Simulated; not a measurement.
# Where the states of Ba₂LaTaO₆ lie

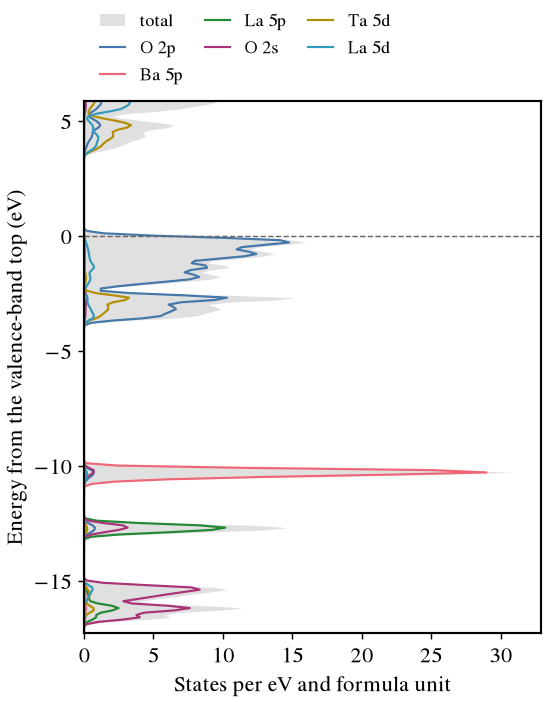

Ba₂LaTaO₆, monoclinic, space group P2₁/c (No. 14), with a = 6.150 Å, b = 6.092 Å, c = 10.536 Å and β = 125.2°. Calculated with the LDA+U functional (a plane-wave cutoff of 420 eV and 6 × 4 × 4 k-points); the density of states was taken on 8 × 6 × 4 k-points. An effective U acts on La f (6 eV). The curves are smoothed (Gaussian, σ = 0.1 eV). Zero is the top of the valence band. Much of the empty weight without a curve is what the projection leaves unassigned; part of that should be Ba 5d, which it lacks.

The uppermost 1 eV of the filled states is nearly all O 2p (92 %). The gap is 3.5 eV wide. Four groups of filled states stand apart in the plot, at least 1.8 eV from each other: 36 electrons per formula unit between −3.7 and 0.0 eV (O 2p leads), 12 electrons per formula unit between −10.7 and −10.1 eV (Ba 5p leads), 6 electrons per formula unit between −13.0 and −12.5 eV (La 5p leads) and 12 electrons per formula unit between −16.7 and −15.2 eV (O 2s leads).

Spin–orbit coupling is left out; it splits the Ba 5p level in two, over 1 eV apart. Whether Ba₂LaTaO₆ takes this structure at room conditions isn't tested here.

The run (SCF, states at listed k-points, bands and DOS, LDA+U, Ba2LaTaO6, 20 atoms, k-mesh 6×4×4, cutoff 420 eV, dense mesh 8×6×4) took 85 s on 4 threads of Intel Xeon Platinum 8488C (Sapphire Rapids), shared host.
